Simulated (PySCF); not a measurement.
# TlI: single-point calculation

- system: TlI (thallium iodide), SMILES [I][Tl]
- method: RPA (PBE)/def2-TZVPP, RKS, core potentials def2-svp (PySCF 2.14.0)

The geometry comes from this level: GFN2-xTB.

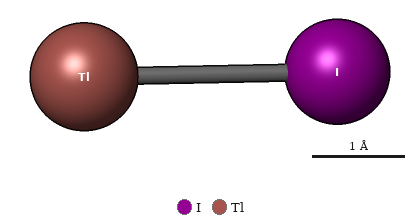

Fig. 1: The input geometry (ball-and-stick view, seen at a tilt). Sticks mark near contacts.

## Input (calc.py)
```python
from pyscf import gto, dft
from pyscf.gw.rpa import RPA

mol = gto.M(
    atom='start.xyz',
    max_memory=1860,
    verbose=4,
    basis='def2-tzvpp',
    spin=0,
    ecp='def2-svp',
)

calc0 = dft.RKS(mol, xc='pbe')
calc0.grids.level = 5
calc0.conv_tol = 1e-10
calc0.kernel()
if not calc0.converged:
    calc0 = calc0.newton().run(calc0.mo_coeff, calc0.mo_occ)

rpa = RPA(calc0, frozen=8)
rpa.kernel()
e_exx = calc0.to_hf().energy_tot(calc0.make_rdm1())
energy = e_exx + rpa.e_corr
print('E(%s) = %.9f' % ('PBE', energy))
```

## File start.xyz
```
2

I      0.000000     0.000000     0.000000
Tl     0.000000     0.000000     2.824060
```

Run as:
```bash
OMP_NUM_THREADS=1 python calc.py
```

## Log
```
PySCF version 2.14.0

[INPUT] num. atoms = 2
[INPUT] num. electrons = 46
[INPUT] charge = 0
[INPUT] spin (= nelec alpha-beta = 2S) = 0
[INPUT] symmetry False subgroup None
[INPUT] Mole.unit = angstrom
[INPUT] Symbol           X                Y                Z      unit          X                Y                Z       unit  Magmom
[INPUT]  1 I      0.000000000000   0.000000000000   0.000000000000 AA    0.000000000000   0.000000000000   0.000000000000 Bohr   0.0
[INPUT]  2 Tl     0.000000000000   0.000000000000   2.824060000000 AA    0.000000000000   0.000000000000   5.336699959339 Bohr   0.0

nuclear repulsion = 98.3754012779474
number of shells = 32
number of NR pGTOs = 186
number of NR cGTOs = 100
basis = def2-tzvpp
ecp = def2-svp

******** <class 'pyscf.dft.rks.RKS'> ********
method = RKS
initial guess = minao
damping factor = 0
level_shift factor = 0
DIIS = <class 'pyscf.scf.diis.CDIIS'>
diis_start_cycle = 1
diis_space = 8
diis_damp = 0
SCF conv_tol = 1e-10
SCF conv_tol_grad = None
SCF max_cycles = 50
direct_scf = True
direct_scf_tol = 1e-13
XC library pyscf.dft.libxc version 7.0.0
    S. Lehtola, C. Steigemann, M. J.T. Oliveira, and M. A.L. Marques.,  SoftwareX 7, 1–5 (2018)
XC functionals = pbe
    J. P. Perdew, K. Burke, and M. Ernzerhof.,  Phys. Rev. Lett. 77, 3865 (1996)
    J. P. Perdew, K. Burke, and M. Ernzerhof.,  Phys. Rev. Lett. 78, 1396 (1997)
    J. P. Perdew, K. Burke, and M. Ernzerhof.,  Phys. Rev. Lett. 77, 3865 (1996)
    J. P. Perdew, K. Burke, and M. Ernzerhof.,  Phys. Rev. Lett. 78, 1396 (1997)
radial grids:
    Treutler-Ahlrichs [JCP 102, 346 (1995); DOI:10.1063/1.469408] (M4) radial grids

becke partition: Becke, JCP 88, 2547 (1988); DOI:10.1063/1.454033
pruning grids: <function nwchem_prune>
grids dens level: 5
symmetrized grids: False
atomic radii adjust function: <function treutler_atomic_radii_adjust>
small_rho_cutoff = 0
Set gradient conv threshold to 1e-05
Initial guess from minao.
tot grids = 95192
init E= -397.976582512684
  HOMO = -1.12361511932592  LUMO = -0.774519641497993  gap/eV = 9.49937
cycle= 1 E= -467.67894642547  delta_E= -69.7  |g|= 4.03  |ddm|= 21.2
  HOMO = 0.0131943862694373  LUMO = 0.0832164272384555  gap/eV = 1.90540
cycle= 2 E= -462.350319726731  delta_E= 5.33  |g|= 5.61  |ddm|= 11.4
  HOMO = -0.244010663081687  LUMO = -0.0687402608745653  gap/eV = 4.76935
cycle= 3 E= -469.586619303696  delta_E= -7.24  |g|= 1.55  |ddm|= 7.78
  HOMO = -0.207162678481377  LUMO = -0.115249411915123  gap/eV = 2.50109
cycle= 4 E= -470.196218046874  delta_E= -0.61  |g|= 0.838  |ddm|=  3.7
  HOMO = -0.190678818420645  LUMO = -0.0914483616413832  gap/eV = 2.70020
cycle= 5 E= -470.320153127366  delta_E= -0.124  |g|= 0.214  |ddm|= 0.94
  HOMO = -0.225522722058769  LUMO = -0.0937038591989505  gap/eV = 3.58697
cycle= 6 E= -470.334743556118  delta_E= -0.0146  |g|= 0.0753  |ddm|= 0.441
  HOMO = -0.219459555203946  LUMO = -0.0933175686581301  gap/eV = 3.43250
cycle= 7 E= -470.336141399508  delta_E= -0.0014  |g|= 0.0141  |ddm|= 0.0961
  HOMO = -0.217561158509147  LUMO = -0.0936946453035114  gap/eV = 3.37058
cycle= 8 E= -470.336177150408  delta_E= -3.58e-05  |g|= 0.00684  |ddm|= 0.0265
  HOMO = -0.218193591754219  LUMO = -0.0933346904122107  gap/eV = 3.39758
cycle= 9 E= -470.336194052855  delta_E= -1.69e-05  |g|= 0.00196  |ddm|= 0.012
  HOMO = -0.218028643807322  LUMO = -0.0934413176728031  gap/eV = 3.39019
cycle= 10 E= -470.336195158184  delta_E= -1.11e-06  |g|= 0.000466  |ddm|= 0.00343
  HOMO = -0.218090598999105  LUMO = -0.0934335445810455  gap/eV = 3.39209
cycle= 11 E= -470.336195247648  delta_E= -8.95e-08  |g|= 6.64e-05  |ddm|= 0.000802
  HOMO = -0.218090548789252  LUMO = -0.0934278328767875  gap/eV = 3.39225
cycle= 12 E= -470.336195248928  delta_E= -1.28e-09  |g|= 7.95e-06  |ddm|= 0.000102
  HOMO = -0.218089585804532  LUMO = -0.093428373079793  gap/eV = 3.39220
cycle= 13 E= -470.336195248962  delta_E= -3.41e-11  |g|= 4.6e-07  |ddm|= 1.75e-05
  HOMO = -0.218089787785216  LUMO = -0.0934282975994897  gap/eV = 3.39221
```

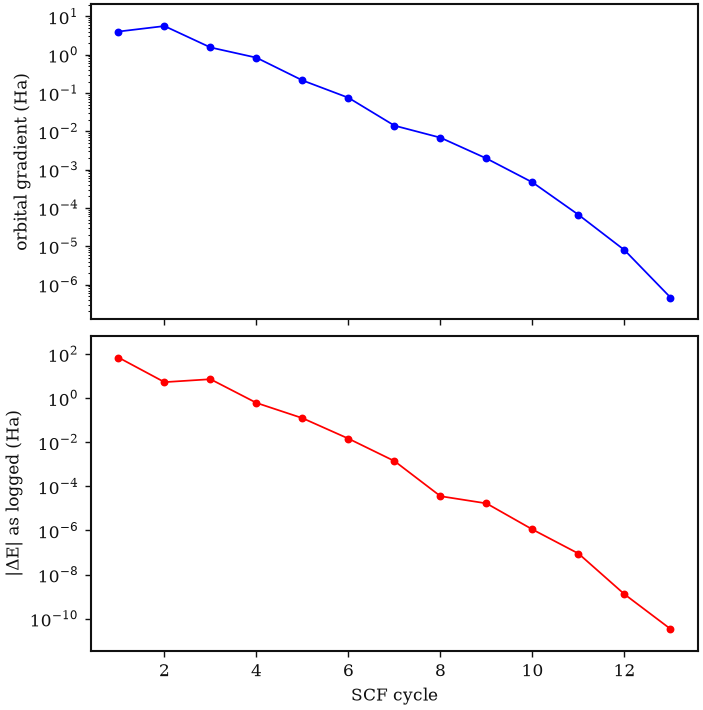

Fig. 2: Convergence of the self-consistent field: orbital gradient and size of the energy change against the SCF cycle. The residual falls almost steadily, with no more than small rises.

```
Extra cycle  E= -470.33619524896  delta_E= 2.05e-12  |g|= 1.22e-06  |ddm|= 3.05e-06
converged SCF energy = -470.33619524896
ETB for I: l = 0, exps = 0.24775838728 * 2^n , n = 0..12
ETB for I: l = 1, exps = 0.19262322786216174 * 2^n , n = 0..10
ETB for I: l = 2, exps = 0.149757626046 * 2^n , n = 0..11
ETB for I: l = 3, exps = 0.225649269565935 * 2^n , n = 0..8
ETB for I: l = 4, exps = 0.34 * 2^n , n = 0..7
ETB for I: l = 5, exps = 0.5478725165583688 * 2^n , n = 0..5
ETB for I: l = 6, exps = 0.88283616 * 2^n , n = 0..2
ETB for Tl: l = 0, exps = 0.141757534596 * 2^n , n = 0..9
ETB for Tl: l = 1, exps = 0.09731278423521601 * 2^n , n = 0..9
ETB for Tl: l = 2, exps = 0.066802642996 * 2^n , n = 0..9
ETB for Tl: l = 3, exps = 0.11266100553980513 * 2^n , n = 0..7
ETB for Tl: l = 4, exps = 0.19 * 2^n , n = 0..6
ETB for Tl: l = 5, exps = 0.32871416154464655 * 2^n , n = 0..4
ETB for Tl: l = 6, exps = 0.5687 * 2^n , n = 0..2

WARN: Even tempered Gaussians are generated as DF auxbasis for  I Tl

******** <class 'pyscf.gw.rpa.RPA'> ********
method = RPA
nocc = 15  nmo = 92
frozen orbitals = 8
mem_avail = 1592.06  mem_blk = 0.08  auxlen = 649

******** <class 'pyscf.df.df.DF'> ********
auxbasis = auxmol.basis = {'I': [[0, [np.float64(1014.81835429888), 1]], [0, [np.float64(507.40917714944), 1]], [0, [np.float64(253.70458857472), 1]], [0, [np.float64(126.85229428736), 1]], [0, [np.float64(63.42614714368), 1]], [0, [np.float64(31.71307357184), 1]], [0, [np.float64(15.85653678592), 1]], [0, [np.float64(7.92826839296), 1]], [0, [np.float64(3.96413419648), 1]], [0, [np.float64(1.98206709824), 1]], [0, [np.float64(0.99103354912), 1]], [0, [np.float64(0.49551677456), 1]], [0, [np.float64(0.24775838728), 1]], [1, [np.float64(197.24618533085362), 1]], [1, [np.float64(98.62309266542681), 1]], [1, [np.float64(49.311546332713405), 1]], [1, [np.float64(24.655773166356703), 1]], [1, [np.float64(12.327886583178351), 1]], [1, [np.float64(6.163943291589176), 1]], [1, [np.float64(3.081971645794588), 1]], [1, [np.float64(1.540985822897294), 1]], [1, [np.float64(0.770492911448647), 1]], [1, [np.float64(0.3852464557243235), 1]], [1, [np.float64(0.19262322786216174), 1]], [2, [np.float64(306.703618142208), 1]], [2, [np.float64(153.351809071104), 1]], [2, [np.float64(76.675904535552), 1]], [2, [np.float64(38.337952267776), 1]], [2, [np.float64(19.168976133888), 1]], [2, [np.float64(9.584488066944), 1]], [2, [np.float64(4.792244033472), 1]], [2, [np.float64(2.396122016736), 1]], [2, [np.float64(1.198061008368), 1]], [2, [np.float64(0.599030504184), 1]], [2, [np.float64(0.299515252092), 1]], [2, [np.float64(0.149757626046), 1]], [3, [np.float64(57.76621300887936), 1]], [3, [np.float64(28.88310650443968), 1]], [3, [np.float64(14.44155325221984), 1]], [3, [np.float64(7.22077662610992), 1]], [3, [np.float64(3.61038831305496), 1]], [3, [np.float64(1.80519415652748), 1]], [3, [np.float64(0.90259707826374), 1]], [3, [np.float64(0.45129853913187), 1]], [3, [np.float64(0.225649269565935), 1]], [4, [np.float64(43.52), 1]], [4, [np.float64(21.76), 1]], [4, [np.float64(10.88), 1]], [4, [np.float64(5.44), 1]], [4, [np.float64(2.72), 1]], [4, [np.float64(1.36), 1]], [4, [np.float64(0.68), 1]], [4, [np.float64(0.34), 1]], [5, [np.float64(17.5319205298678), 1]], [5, [np.float64(8.7659602649339), 1]], [5, [np.float64(4.38298013246695), 1]], [5, [np.float64(2.191490066233475), 1]], [5, [np.float64(1.0957450331167375), 1]], [5, [np.float64(0.5478725165583688), 1]], [6, [np.float64(3.53134464), 1]], [6, [np.float64(1.76567232), 1]], [6, [np.float64(0.88283616), 1]]], 'Tl': [[0, [np.float64(72.579857713152), 1]], [0, [np.float64(36.289928856576), 1]], [0, [np.float64(18.144964428288), 1]], [0, [np.float64(9.072482214144), 1]], [0, [np.float64(4.536241107072), 1]], [0, [np.float64(2.268120553536), 1]], [0, [np.float64(1.134060276768), 1]], [0, [np.float64(0.567030138384), 1]], [0, [np.float64(0.283515069192), 1]], [0, [np.float64(0.141757534596), 1]], [1, [np.float64(49.8241455284306), 1]], [1, [np.float64(24.9120727642153), 1]], [1, [np.float64(12.45603638210765), 1]], [1, [np.float64(6.228018191053825), 1]], [1, [np.float64(3.1140090955269124), 1]], [1, [np.float64(1.5570045477634562), 1]], [1, [np.float64(0.7785022738817281), 1]], [1, [np.float64(0.38925113694086405), 1]], [1, [np.float64(0.19462556847043203), 1]], [1, [np.float64(0.09731278423521601), 1]], [2, [np.float64(34.202953213952), 1]], [2, [np.float64(17.101476606976), 1]], [2, [np.float64(8.550738303488), 1]], [2, [np.float64(4.275369151744), 1]], [2, [np.float64(2.137684575872), 1]], [2, [np.float64(1.068842287936), 1]], [2, [np.float64(0.534421143968), 1]], [2, [np.float64(0.267210571984), 1]], [2, [np.float64(0.133605285992), 1]], [2, [np.float64(0.066802642996), 1]], [3, [np.float64(14.420608709095056), 1]], [3, [np.float64(7.210304354547528), 1]], [3, [np.float64(3.605152177273764), 1]], [3, [np.float64(1.802576088636882), 1]], [3, [np.float64(0.901288044318441), 1]], [3, [np.float64(0.4506440221592205), 1]], [3, [np.float64(0.22532201107961025), 1]], [3, [np.float64(0.11266100553980513), 1]], [4, [np.float64(12.16), 1]], [4, [np.float64(6.08), 1]], [4, [np.float64(3.04), 1]], [4, [np.float64(1.52), 1]], [4, [np.float64(0.76), 1]], [4, [np.float64(0.38), 1]], [4, [np.float64(0.19), 1]], [5, [np.float64(5.259426584714345), 1]], [5, [np.float64(2.6297132923571724), 1]], [5, [np.float64(1.3148566461785862), 1]], [5, [np.float64(0.6574283230892931), 1]], [5, [np.float64(0.32871416154464655), 1]], [6, [np.float64(2.2748), 1]], [6, [np.float64(1.1374), 1]], [6, [np.float64(0.5687), 1]]]}
Lowest orbital energy difference:  1.2466e-01
E(RPA) = -469.294462790898  E_corr = -1.05713793180927  E_hf = -468.237324859089
E(PBE) = -469.294612409
```

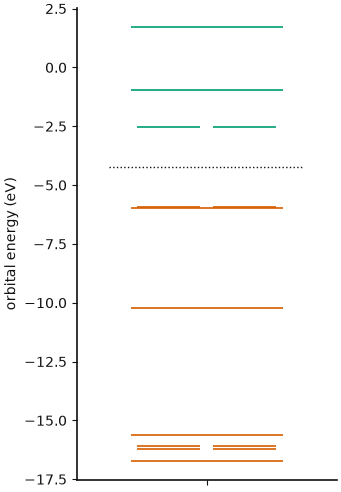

Fig. 3: Orbital energies near the frontier (SCF reference); the dotted line parts filled from empty levels, and levels within 0.02 eV of each other stand side by side. Highest filled −5.93 eV, lowest empty −2.54 eV, 3.39 eV apart.

## Key numbers

| quantity | value |
| --- | --- |
| outcome | converged |
| total energy | −469.294612 hartree |
| SCF energy | −470.336195 hartree |
| correlation energy | −1.057138 hartree |
| basis functions | 100 |
| HOMO of the SCF reference | −5.93 eV |
| LUMO of the SCF reference | −2.54 eV |
| hardware | 1 thread of Arm Neoverse N1, 24 GiB of memory available, shared host |
| wall time | 24 s |
| peak memory | 0.48 GiB |
